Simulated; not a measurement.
# Single-point calculation of Rh

System: Rh (P-3m1, 6 atoms in the cell).
Method: DFT PBE, scalar-relativistic, plane waves, PAW, PAW set soft_1, no spin polarisation.

The structure derives from an entry of the Crystallography Open Database. Figures and captions count atoms from 1; the log counts them from 0 in places.

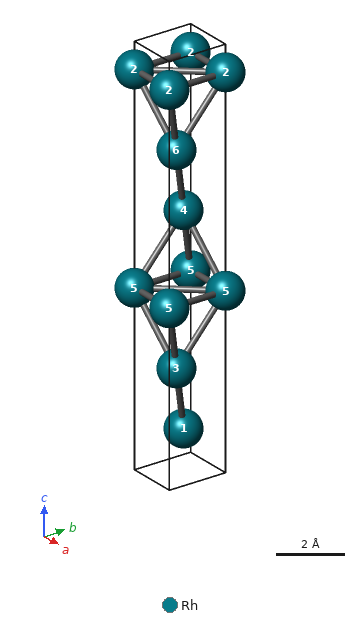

*The input geometry (ball-and-stick view of the cell of the calculation, set on other vectors, seen slightly off an axis; atoms are numbered from 1 in the order of the input). An atom can appear more than once, as a periodic image.*

**Results in brief**

| quantity | value |
| --- | --- |
| outcome | converged |
| space group (tolerance 0.01 Å) | P-3m1 (164) |
| electrons treated | 102 |
| free energy | −38417.3660 eV |
| Fermi energy | 22.344 eV |
| gap on the k-point mesh | none (metallic) |
| pressure | 7.13 GPa |
| largest force (length of the vector) | 2.448 eV/Å |
| hardware | 2 threads of Arm Neoverse N1, 98 GiB of memory available, shared host |
| wall time | 43 s (CPU time 85 s) |
| peak memory | 0.68 GiB |

**Notes**

The cell is under a pressure of 7.1 GPa at this level, so it is not at its equilibrium volume.

**Input**
```yaml
crystal:
  lattice:
    - [1.9150524219, -1.9150524219, 0.0]
    - [1.9150524219, 0.0, -1.9150524219]
    - [7.5158721205, 7.5158721205, 7.5158721205]
  atoms:
    - { symbol: Rh, position: [0.6666666667, 0.6666666667, 0.0849167105] }
    - { symbol: Rh, position: [0.0, 0.0, 0.9342536831] }
    - { symbol: Rh, position: [0.3333333333, 0.3333333333, 0.254784105] }
    - { symbol: Rh, position: [0.6666666667, 0.6666666667, 0.5945188941] }
    - { symbol: Rh, position: [0.0, 0.0, 0.4246514996] }
    - { symbol: Rh, position: [0.3333333333, 0.3333333333, 0.7643862886] }
basis:
  ecutwfc: 420
kpoints:
  mp_grid: { grid: [18, 18, 4] }
hamiltonian:
  xc: pbe
  pseudopotentials: { kind: paw, paw: { folder: soft_1 } }
scf:
  occupations: { method: gaussian, width: 0.15 }
output:
  forces: true
  stress: true
  eigenvalues: true
  write_density: true
  write_potential: true
  elf: true
  volumetric_format: npy
```

Run as:
```bash
dft run input.yaml --threads 2 --pin off --max-ram 4096MiB --backend cpu --events-out ev --progress --plain --runs-dir out
```

**What the program printed**
```
Engine: dft, aarch64-unknown-linux-gnu
Pseudopotentials: kind: paw
Pseudopotential: Rh, paw, valence charge 17, recommended cutoff 420 eV (normal), [file]
Functional definition: PBE
  parameter kappa = 0.804
  parameter beta = 0.06672455060314922
  exchange = pbe_x(kappa = kappa, mu = beta*pi^2/3)
  correlation = pbe_c(beta = beta)
Crystal: 6 atoms, lattice volume = 82.692 Å³
Basis set: ecut = 420 eV, 1645 PW (Γ), exchange–correlation on 40×40×180 points (8 copies of the dense FFT grid, shifted against one another)
Bands: 62, of which v1, the nominal top of the filled ones, is band 51 counted from 1 (50 counted from 0)
Symmetry: 12 space group operations
Space group: P-3m1 (ITA 164), of the structure as read, at distance tolerance 4.4e-5 Å
k-points: 138 of 1296
Non-local potential: Rh, projectors of the file, l = 0: 3, l = 1: 2, l = 2: 2, l = 3: 1
PAW form: soft (Blöchl's): semilocal exchange-correlation on the pseudo side does not see the compensation charge
PAW one-centre angular grid: Rh, 590 points (default); XC on 64 Gauss nodes
Initial density: superposition of atomic densities (chi_scale 0.1, normalization cell)
Initial wavefunctions: pseudopotential atomic-orbital guess
Functional: x = pbe(κ = 0.804, μ = 0.2195149727645171), c = pbe(β = 0.06672455060314922)
SCF iter   1: F=—  HF=-38420.142221 eV  |F-HF|=—  |Δ(HF+E_count)|=         —  Δρ=1.10e-1  dr2=9.33e0  ethr=3.10e-3  ⟨swp⟩=5.2  Hψ=25790  notcnv=0  defer=7
preconditioner: auto → Kerker (q_TF=auto, 2.825 Å⁻¹)  [metal: Δε(μ)=0.002 eV  Ē_g=6.942 eV  σ=0.150 eV  W_gap=0.01  n_scr=28 (ndim 8)  ℏωp=30.0 eV  f_vac=0.000  D(μ)=6.84/eV (n_scr^D=82)]
SCF iter   2: F=—  HF=-38417.886516 eV  |F-HF|=—  |Δ(HF+E_count)|=    2.26e0  Δρ=5.16e-2  dr2=2.03e0  ethr=3.10e-3  ⟨swp⟩=2.0  Hψ=14669  notcnv=0  defer=289
SCF iter   3: F=—  HF=-38417.363759 eV  |F-HF|=—  |Δ(HF+E_count)|=   5.23e-1  Δρ=9.98e-3  dr2=4.49e-2  ethr=1.99e-3  ⟨swp⟩=2.0  Hψ=13088  notcnv=0  defer=289
SCF iter   4: F=—  HF=-38417.365942 eV  |F-HF|=—  |Δ(HF+E_count)|=   2.18e-3  Δρ=1.32e-3  dr2=1.66e-3  ethr=4.41e-5  ⟨swp⟩=1.8  Hψ=12884  notcnv=0  defer=273
SCF iter   5: F=—  HF=-38417.366012 eV  |F-HF|=—  |Δ(HF+E_count)|=   7.00e-5  Δρ=3.62e-4  dr2=7.88e-5  ethr=1.63e-6  ⟨swp⟩=2.0  Hψ=11925  notcnv=0  defer=273
SCF iter   6: F=—  HF=-38417.366017 eV  |F-HF|=—  |Δ(HF+E_count)|=   4.87e-6  Δρ=7.86e-5  dr2=1.11e-5  ethr=7.73e-8  ⟨swp⟩=2.8  Hψ=15174  notcnv=0  defer=273
SCF iter   7: F=—  HF=-38417.366017 eV  |F-HF|=—  |Δ(HF+E_count)|=   1.36e-7  Δρ=2.01e-5  dr2=1.94e-7  ethr=1.09e-8  ⟨swp⟩=1.0  Hψ=8272  notcnv=0  defer=273
SCF iter   8: F=-38417.366017 eV  HF=-38417.366017 eV  |F-HF|=5.46e-8  |Δ(HF+E_count)|=   5.46e-8  Δρ=4.00e-6  dr2=5.90e-8  ethr=9.80e-11  ⟨swp⟩=12.0  Hψ=47140  notcnv=0
SCF 1 converged in 8 iterations: F = -38417.366017 eV  dr2 = 5.90e-8
  greatest PAW one-centre occupation: 1.000 electrons in one spin orbital (limit 2), on the Rh atom at site 1 (counted from 0), in its partial waves of l = 0
```

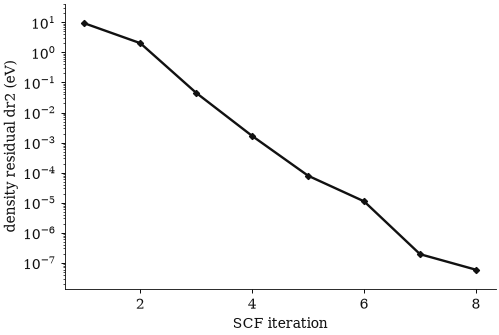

*Convergence of the self-consistent field: density residual dr2 against the SCF iteration.*

The residual falls at every step.

```
SCF converged after 8 iterations
Free energy (F): -38417.366017 eV
Harris-Foulkes:  -38417.366017 eV  (|F-HF|=5.46e-8)
Internal energy: -38417.276708 eV  (E = F + TS)
E sigma→0 (E₀):  -38417.321363 eV
Entropy (-TS):   -0.089309 eV (-14.885 meV/atom)
Fermi energy:    22.344492 eV
--- Per-component energies (eV) ---
  E_band       = -515.984039
  E_kinetic    = 3226.525664
  E_local      = -8956.540876  (includes V_loc(G=0)·N_el)
  E_nonlocal   = 1789.015205
  E_hartree    = 3340.283801
  E_xc         = -1212.059728
  E_vxc        = -1521.153438  (∫ρ·V_xc dr)
  E_paw        = -21620.247498  (= ΣΔE_a)
  E_vpaw       = -1734.390140  (= ΣTr[D̂ρ^β])
  E_aug_tail   = 0.000668  (compensation charges beyond the density's cutoff)
  E_ewald      = -14984.253945
  E_smearing   = -0.089309  (= −TS)
  E_closure    = -0.000000  (closes the sum)
  Σ components = -38417.366017   (vs F -38417.366017, Δ=0.00e0)
--- Forces (eV/Å), atoms counted from 1 ---
  atom   1  Rh     1.41346753     1.41346753     1.41346753
  atom   2  Rh    -1.41346753    -1.41346753    -1.41346753
  atom   3  Rh     0.17086583     0.17086583     0.17086583
  atom   4  Rh    -0.01823346    -0.01823346    -0.01823346
  atom   5  Rh     0.01823346     0.01823346     0.01823346
  atom   6  Rh    -0.17086583    -0.17086583    -0.17086583
  max |Σ_I F_I| component: 5.55e-17 eV/Å
--- Stress (GPa, compression-positive) ---
        7.128843       3.091705       3.091705
        3.091705       7.128843       3.091705
        3.091705       3.091705       7.128843
  P = ⅓ Tr σ = 7.1288 GPa (71.288 kbar)
--- Band table (eV; the first three rows and the last of 138) ---
  k-point 0: bands = ["-56.7041", "-56.5703", "-56.4562", "-56.4122", "-56.3625", "-56.3537", "-24.9764", "-24.5532", "-24.4804", "-24.2698", "-24.2698", "-24.2138", "-24.1428", "-24.1428", "-24.1282", "-24.0427", "-24.0427", "-24.0033", "-24.0033", "-23.9710", "-23.9615", "-23.9615", "-23.9521", "-23.9521", "14.3764", "15.3800", "15.5270", "16.0030", "16.4858", "16.5430", "18.9292", "18.9292", "18.9554", "18.9554", "18.9594", "19.1422", "19.4351", "19.4351", "19.4670", "19.5447", "19.5447", "19.5826", "19.5826", "19.6949", "19.6949", "20.3827", "20.6561", "21.1247", "21.1247", "21.2739", "21.2739", "21.3889", "21.3889", "22.0516", "22.0516", "22.1845", "22.1845", "22.9938", "22.9938", "23.3429", "31.1250", "34.6518"]
  k-point 1: bands = ["-56.7041", "-56.5703", "-56.4561", "-56.4125", "-56.3620", "-56.3541", "-24.9758", "-24.5766", "-24.4347", "-24.2698", "-24.2698", "-24.2678", "-24.1428", "-24.1428", "-24.0865", "-24.0426", "-24.0426", "-24.0036", "-24.0036", "-23.9817", "-23.9609", "-23.9609", "-23.9525", "-23.9525", "14.4376", "15.0483", "15.8445", "16.0462", "16.4714", "16.5006", "18.9358", "18.9358", "18.9582", "18.9582", "18.9845", "19.1967", "19.4001", "19.4001", "19.4219", "19.5154", "19.5154", "19.6204", "19.6204", "19.7124", "19.7124", "19.7901", "21.1531", "21.1531", "21.3100", "21.3100", "21.3880", "21.3880", "21.4157", "21.7867", "21.7867", "22.4459", "22.4459", "22.9332", "22.9332", "23.0641", "31.4587", "33.6494"]
  k-point 2: bands = ["-56.7041", "-56.5704", "-56.4560", "-56.4127", "-56.3613", "-56.3546", "-24.9752", "-24.5914", "-24.3644", "-24.3422", "-24.2698", "-24.2698", "-24.1428", "-24.1428", "-24.0501", "-24.0424", "-24.0424", "-24.0039", "-24.0039", "-23.9997", "-23.9603", "-23.9603", "-23.9530", "-23.9530", "14.5431", "14.8249", "15.9385", "16.2410", "16.3676", "16.4676", "18.9428", "18.9428", "18.9612", "18.9612", "19.0898", "19.2571", "19.2665", "19.3755", "19.3755", "19.4833", "19.4833", "19.5219", "19.6726", "19.6726", "19.7072", "19.7072", "21.1887", "21.1887", "21.3252", "21.3252", "21.4740", "21.4740", "21.5605", "21.5605", "22.1571", "22.5030", "22.6524", "22.6524", "22.8157", "22.8157", "32.0883", "32.7352"]
  k-point 137: bands = ["-56.5569", "-56.5569", "-56.3460", "-56.3460", "-56.2949", "-56.2949", "-24.7818", "-24.7818", "-24.7140", "-24.4942", "-24.4678", "-24.4678", "-24.4341", "-24.3825", "-24.3825", "-24.3665", "-24.3624", "-24.3624", "-24.2429", "-24.2429", "-24.1362", "-24.1362", "-24.1069", "-24.1057", "16.8747", "17.2399", "17.2399", "17.5966", "17.5966", "17.6086", "17.9339", "18.0409", "18.0409", "18.2631", "18.2631", "18.2736", "19.1491", "19.2454", "19.2454", "19.3205", "19.3519", "19.3519", "20.9472", "20.9472", "21.0335", "21.0647", "21.0647", "21.3487", "22.4996", "22.5538", "22.5538", "22.5934", "22.5934", "22.6600", "28.9618", "28.9868", "28.9868", "29.0776", "29.0813", "29.0813", "31.3865", "31.3873"]
```

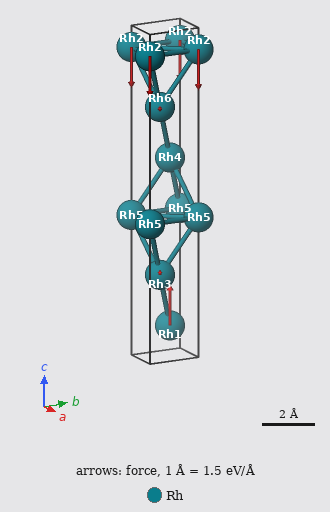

*Forces on the atoms as red arrows (ball-and-stick view of the cell of the calculation, set on other vectors, seen slightly off an axis; atoms are numbered from 1 in the order of the input); the smallest are left out.*

The largest act on Rh1, Rh2 (2.45 eV/Å). The geometry is not a stationary point of this energy.

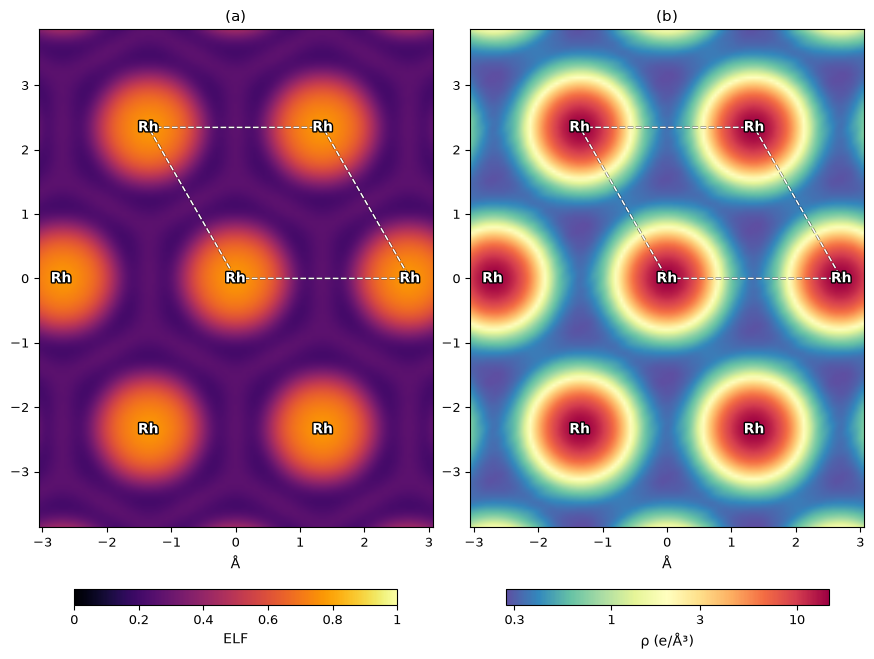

*(a) ELF; (b) valence electron density on the (001) plane of the conventional cell.*

Rh–Rh (2.71 Å): the density is about 0.37 e/Å³ at the midpoint; the ELF is about 0.25 at the midpoint; no shared electron pair. Away from the nuclei the density in this plane falls to 0.27 e/Å³ at its lowest. The strong features right at Rh lie inside the PAW spheres (semicore, d or f shells) and say nothing about bonding. The fields are those of the smooth PAW valence density.

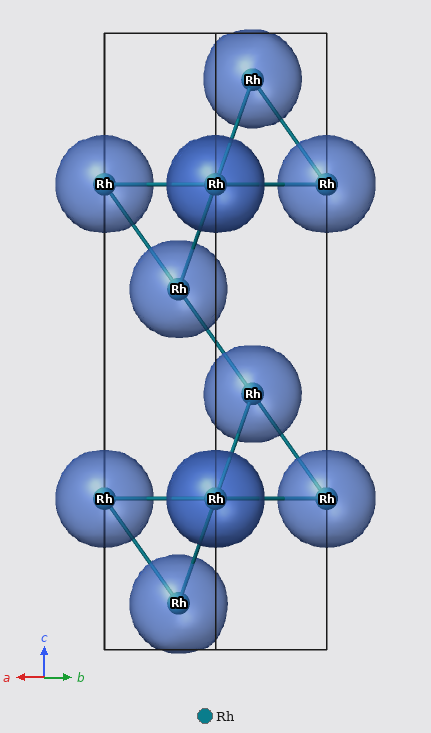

*Isosurface of the valence charge density (pseudo) at 0.6 e/Å³ (blue), seen along [110]. Sticks mark near contacts. The outline is the cell set on symmetry axes.*

At this value the density breaks into separate islands; it holds about 80 % of the electrons treated as valence (semicore included). It is pinched off along the Rh–Rh (2.51 Å) and Rh–Rh (2.71 Å) contacts. On the grid the lowest density along these lines, outside the cores, is 0.51 e/Å³ (Rh–Rh, 2.51 Å) and 0.36 e/Å³ (Rh–Rh, 2.71 Å).
